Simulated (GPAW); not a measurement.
System: Ca (slab).

Input

```
import numpy as np
from ase import Atoms
from ase.dft.bandgap import bandgap
from ase.io import write
from ase.units import Bohr
from gpaw import GPAW, PW
from gpaw.elf import elf_from_dft_calculation

atoms = Atoms(['Ca', 'Ca', 'Ca'],
              cell=[[3.9262300762, 0, 0.0],
                    [-1.9467591979, 3.4096057303, 0.0],
                    [0.0, 0.0, 21.50911174]],
              scaled_positions=[[0.1644134, 0.8355866, 0.3486894341],
                                [0.8355866, 0.1644134, 0.5],
                                [0.1644134, 0.8355866, 0.6513105659]],
              pbc=True)
atoms.pbc = (True, True, False)

calc = GPAW(mode=PW(450),
            xc='PBE',
            kpts={'size': (8, 8, 1), 'gamma': True},
            occupations={'name': 'fermi-dirac', 'width': 0.05},
            nbands=26,
            convergence={'density': 1e-05, 'energy': 1e-05},
            maxiter=150,
            poissonsolver={'dipolelayer': 'xy'},
            txt='gpaw.txt')
atoms.calc = calc
energy = atoms.get_potential_energy()
forces = atoms.get_forces()
calc.write('gs.gpw')
write('result.traj', atoms)
print(f'Energy: {energy:.6f} eV')
print('Forces (eV/A):')
print(forces.round(4))
print('Fermi level:', round(calc.get_fermi_level(), 4), 'eV')
print(f'Gap: {bandgap(calc)[0]:.4f} eV, direct: {bandgap(calc, direct=True)[0]:.4f} eV')

v = calc.get_electrostatic_potential().mean(axis=(0, 1))
z = np.arange(len(v)) * atoms.cell[2, 2] / len(v)
ef = calc.get_fermi_level()
np.savetxt('planar.dat', np.c_[z, v], fmt='%.4f')
below, above = np.interp([1.5, atoms.cell[2, 2] - 1.5], z, v) - ef
print(f'Work functions: bottom {below:.4f} eV, top {above:.4f} eV')
print('Dipole moment:', *calc.get_dipole_moment().round(5), 'e A')

# fields on the real-space grid
write('density.cube', atoms, data=calc.get_pseudo_density() * Bohr**3)
write('potential.cube', atoms, data=calc.get_electrostatic_potential())
write('elf.cube', atoms, data=elf_from_dft_calculation(calc).data)
```

Run with:

```sh
OMP_NUM_THREADS=1 python run.py
```

All numbers below come from GPAW 26.7.0, GPAW Kohn-Sham DFT of a periodic cell, PBE, GPAW PAW data sets (gpaw-data 1.2.1).

Q: What can the converged valence pseudo-density and electron localisation function tell about the bonding?

A: Ca–Ca (3.93 Å): the density is about 0.05 e/Å³ at the midpoint; the ELF is about 0.40 at the midpoint (no shared electron pair shows on this line).

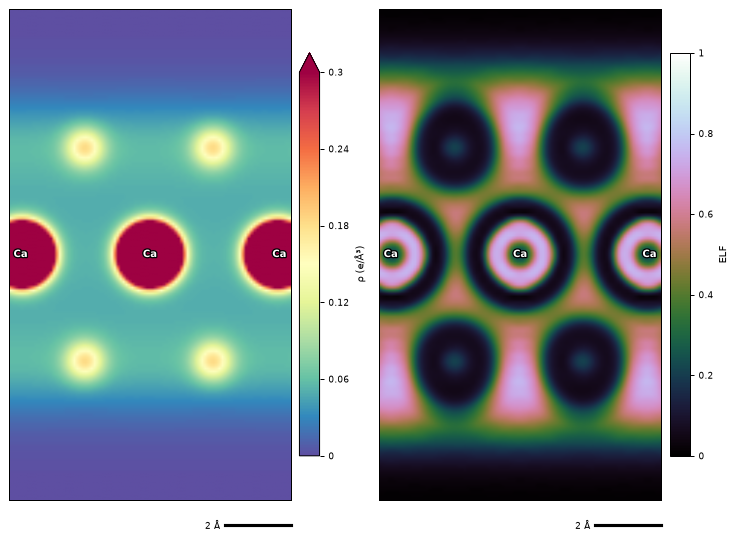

Computed valence pseudo-density and electron localisation function on the (010) plane of the calculation cell, a cut from vacuum to vacuum, in this order. 

Time and hardware: the PBE single point behind this (3 atoms in its input) needed 22 s of wall time on one thread of AMD EPYC 9R45 (Zen 5). The host was shared with other jobs.
